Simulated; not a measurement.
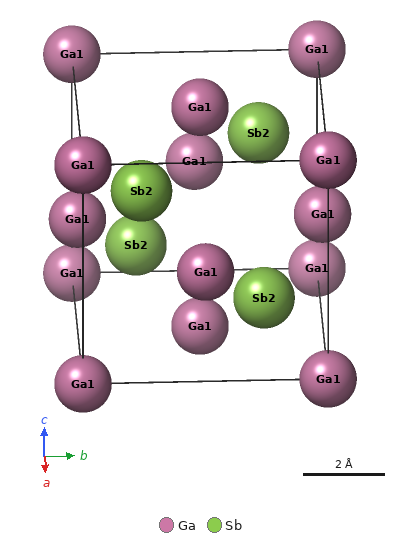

Figure 1. The structure (spheres-only view of the cell 4 times as large as that of the calculation, set on its symmetry axes, seen at an oblique angle; atoms are numbered from 1 in the order of the input).

**GaSb: single-point calculation**

System: GaSb (F-43m, 2 atoms in the cell).
Method: DFT, PBEsol, all-electron LAPW, scalar-relativistic; levels and slopes on a fine mesh, independent-particle optical spectra, no spin polarisation.

The structure derives from an entry of the Crystallography Open Database. Figures and captions count atoms from 1; the log counts them from 0 in places.

### Log
```
LAPW: plane waves up to 8.558 Å⁻¹, error target 1.0e-3 eV per atom; small_component_spin mean_spin; Ga in spheres of 1.298 Å, 21 of its electrons in bands, Dirac shells []; Sb in spheres of 1.348 Å, 23 of its electrons in bands, Dirac shells [] (how accurate: hamiltonian.pseudopotentials.lapw.basis_error, Limitations)
Engine: dft, aarch64-unknown-linux-gnu
Pseudopotentials: kind: all_electron
Pseudopotential: Ga, LAPW, valence charge 21, lapw/all_electron/scalar/gaussian/Ga, Koelling and Harmon's equation, gaussian nucleus
Pseudopotential: Sb, LAPW, valence charge 23, lapw/all_electron/scalar/gaussian/Sb, Koelling and Harmon's equation, gaussian nucleus
Functional definition: PBEsol
  exchange = pbesol_x
  correlation = pbesol_c
Crystal: 2 atoms, lattice volume = 57.061 Å³
Basis set: ecut = 279.0645133022045 eV, 609 PW (Γ), exchange–correlation at level 2
Bands: 27, of which v1, the nominal top of the filled ones, is band 22 counted from 1 (21 counted from 0)
Symmetry: 24 space group operations
Space group: F-43m (ITA 216), of the structure as read, at distance tolerance 3.8e-5 Å
k-points: 72 of 1728 (time reversal used)
Non-local potential: Ga, projectors of the file, none
Non-local potential: Sb, projectors of the file, none
Initial density: superposition of atomic densities (chi_scale 0.1, normalization cell, long waves kept (reshape's long-wave potential 0.00 eV rms))
Initial wavefunctions: plane waves of lowest kinetic energy (no species holds an atomic orbital)
Functional: x = pbesol(κ = 0.804, μ = 0.12345679012345678), c = pbesol(β = 0.046)
iter 1 solved again at ethr=6.23e-4 eV; its pass at ethr=1.00e-1 eV (dr2=2.74e-1 eV) is discarded
SCF iter   1: F=—  HF=-229152.195281 eV  |F-HF|=—  |Δ(HF+E_count)|=         —  Δρ=2.09e-2  dr2=2.76e-1  ethr=6.23e-4  ⟨swp⟩=2.8  Hψ=12530  notcnv=0
preconditioner: auto → none  [insulator: Δε(μ)=0.381 eV  Ē_g=15.058 eV  σ=0.050 eV  W_gap=0.57  n_scr=14 (ndim 8)  ℏωp=20.9 eV  f_vac=0.127  D(μ)=0.02/eV (n_scr^D=0)  ε∞_Penn≈2.9]
SCF iter   2: F=—  HF=-229152.122368 eV  |F-HF|=—  |Δ(HF+E_count)|=   7.29e-2  Δρ=9.31e-3  dr2=5.36e-2  ethr=6.23e-4  ⟨swp⟩=2.0  Hψ=5760  notcnv=0
iter 3 solved again at ethr=1.08e-5 eV; its pass at ethr=1.22e-4 eV (dr2=4.76e-3 eV) is discarded
SCF iter   3: F=—  HF=-229152.116568 eV  |F-HF|=—  |Δ(HF+E_count)|=   5.80e-3  Δρ=2.71e-3  dr2=4.77e-3  ethr=1.08e-5  ⟨swp⟩=2.0  Hψ=9718  notcnv=0
SCF iter   4: F=—  HF=-229152.106895 eV  |F-HF|=—  |Δ(HF+E_count)|=   9.67e-3  Δρ=3.97e-4  dr2=5.73e-5  ethr=1.08e-5  ⟨swp⟩=2.0  Hψ=5409  notcnv=0
SCF iter   5: F=—  HF=-229152.106944 eV  |F-HF|=—  |Δ(HF+E_count)|=         —  Δρ=6.84e-5  dr2=1.99e-6  ethr=1.30e-7  ⟨swp⟩=3.0  Hψ=5626  notcnv=0
the basis was enlarged: its passes take 121.9 KiB over the memory plan, 1 of 1 planned eigensolver slots
SCF iter   6: F=—  HF=-229152.106947 eV  |F-HF|=—  |Δ(HF+E_count)|=   2.53e-6  Δρ=1.11e-5  dr2=6.67e-8  ethr=4.52e-9  ⟨swp⟩=3.0  Hψ=5691  notcnv=0
SCF iter   7: F=—  HF=-229152.106947 eV  |F-HF|=—  |Δ(HF+E_count)|=   8.94e-8  Δρ=3.81e-6  dr2=1.62e-8  ethr=1.52e-10  ⟨swp⟩=3.0  Hψ=5686  notcnv=0
SCF iter   8: F=—  HF=-229152.106947 eV  |F-HF|=—  |Δ(HF+E_count)|=   8.96e-9  Δρ=1.03e-6  dr2=5.46e-10  ethr=3.68e-11  ⟨swp⟩=2.9  Hψ=5507  notcnv=0
SCF iter   9: F=-229152.106947 eV  HF=-229152.106947 eV  |F-HF|=5.82e-11  |Δ(HF+E_count)|=   1.92e-9  Δρ=1.03e-7  dr2=5.37e-12  ethr=2.41e-12 (applied; sched 1.24e-12)  ⟨swp⟩=3.0  Hψ=5696  notcnv=0
SCF 1 converged in 9 iterations: F = -229152.106947 eV  dr2 = 5.37e-12
NSCF: frozen V_eff on 145 k-points
NSCF: frozen V_eff on 145 k-points
SCF converged after 9 iterations
Free energy (F): -229152.106947 eV
Harris-Foulkes:  -229152.106947 eV  (|F-HF|=5.82e-11)
Internal energy: -229152.106709 eV  (E = F + TS)
E sigma→0 (E₀):  -229152.106828 eV
Entropy (-TS):   -0.000238 eV (-0.119 meV/atom)
Fermi energy:    9.773432 eV
--- Per-component energies (eV) ---
  E_band       = -1771.758509
  E_kinetic    = 239670.291519
  E_xc         = -6585.405505
  E_electrostatic = -462236.992722  (all electrons and nuclei)
  E_smearing   = -0.000238  (= −TS)
  E_closure    = 0.000000  (closes the sum)
  E_atoms      = -229143.970572  (free atoms, spherical and without spin; not in F)
  Σ components = -229152.106947   (vs F -229152.106947, Δ=0.00e0)
  Basis errors (estimates in eV, not in F): energy 4.4e-4 per atom: plane waves 3.9e-4 (2.3e-4 summed), levels above the bands 5.6e-62, relativity 1.4e-8, radial functions 4.5e-5, core shells 4.7e-8; eigenvalues (radial functions only) 9.3e-7; not estimated: angular momenta, meshes, grids; target (lapw.basis_error) 1.0e-3; muffin-tin radii Ga 1.298 Å, Sb 1.348 Å
--- Forces (eV/Å), atoms counted from 1 ---
  atom   1  Ga     0.00000000    -0.00000000    -0.00000000
  atom   2  Sb    -0.00000000     0.00000000    -0.00000000
  max |Σ_I F_I| component: 1.50e-17 eV/Å
--- Stress (GPa, compression-positive) ---
        0.008104       0.000000      -0.000000
        0.000000       0.008104       0.000000
       -0.000000       0.000000       0.008104
  P = ⅓ Tr σ = 0.0081 GPa (0.081 kbar)
--- Band table (eV; the first three rows and the last of 72) ---
  k-point 0: bands = ["-134.0620", "-133.8158", "-87.0883", "-87.0883", "-87.0883", "-84.7162", "-84.7162", "-84.7162", "-19.0216", "-19.0216", "-19.0216", "-19.0009", "-19.0009", "-5.3039", "-5.3039", "-5.3039", "-5.2537", "-5.2537", "-1.8394", "9.6869", "9.6869", "9.6869", "9.6946", "12.4577", "12.4577", "12.4577", "15.3278"]
  k-point 1: bands = ["-134.0620", "-133.8158", "-87.0883", "-87.0883", "-87.0883", "-84.7162", "-84.7162", "-84.7162", "-19.0215", "-19.0214", "-19.0214", "-19.0008", "-19.0008", "-5.3059", "-5.3030", "-5.3030", "-5.2538", "-5.2538", "-1.7674", "8.3653", "9.5626", "9.5626", "10.5693", "12.6284", "12.6284", "12.7041", "15.7526"]
  k-point 2: bands = ["-134.0620", "-133.8158", "-87.0883", "-87.0883", "-87.0883", "-84.7162", "-84.7162", "-84.7162", "-19.0214", "-19.0208", "-19.0208", "-19.0007", "-19.0007", "-5.3114", "-5.3006", "-5.3006", "-5.2541", "-5.2541", "-1.5558", "6.9644", "9.2822", "9.2822", "10.6722", "13.0023", "13.0023", "13.6053", "16.6035"]
  k-point 71: bands = ["-134.0620", "-133.8158", "-87.0883", "-87.0883", "-87.0883", "-84.7162", "-84.7162", "-84.7162", "-19.0210", "-19.0193", "-19.0155", "-19.0014", "-18.9989", "-5.3451", "-5.2850", "-5.2802", "-5.2597", "-5.2545", "0.6669", "2.9984", "6.3030", "6.5247", "13.3649", "13.9419", "14.0718", "14.3961", "19.6045"]
--- Fermi surface from the table of eigenstates not read: on its mesh, or on one of the eight of every second point, the electrons fill whole bands (an insulator's do; a metal wants a denser output.eigenstates.nscf_kmesh) ---
```

This output came from the following input.

### Input
```yaml
crystal:
  lattice:
    - [0.0, 3.05565066684, 3.05565066684]
    - [3.05565066684, 0.0, 3.05565066684]
    - [3.05565066684, 3.05565066684, 0.0]
  atoms:
    - { symbol: Ga, position: [0.0, 0.0, 0.0] }
    - { symbol: Sb, position: [0.75, 0.75, 0.75] }
kpoints:
  mp_grid: { grid: [12, 12, 12] }
scf:
  occupations: { method: fermi_dirac, width: 0.05 }
hamiltonian:
  xc: pbesol
  pseudopotentials: { kind: all_electron, lapw: { basis_error: 0.001 } }
output:
  forces: true
  stress: true
  eigenvalues: true
  eigenstates:
    nscf_kmesh: { grid: [16, 16, 16] }
    de_dk: true
    e_range: [-14, 14]
  optics:
    e_range: [0, 30]
    de: 0.2
    sigma: 0.15
    bands: { spectra_wanted_up_to: 30 }
    nscf_kmesh: { grid: [16, 16, 16] }
    drude_damping: 0.2
checkpoint:
  write: ck
  write_wavefunctions: false
```

Launch command:
```bash
dft run input.yaml --threads 1 --pin off --max-ram 3072MiB --backend cpu --events-out ev --progress --plain --runs-dir out
```

### Summary

| quantity | value |
| --- | --- |
| outcome | converged |
| space group (tolerance 0.01 Å) | F-43m (216) |
| electrons in bands (core shells apart) | 44 |
| free energy | −229152.1069 eV |
| Fermi energy | 9.773 eV |
| pressure | 0.01 GPa |
| largest force (length of the vector) | under 0.001 eV/Å |
| hardware | 1 thread of Arm Neoverse V1, 24 GiB of memory available, shared host |
| wall time | 3.5 min |
| peak memory | 0.57 GiB |

### Remarks

Warnings of the run: the optical spectrum is taken on partly filled bands.
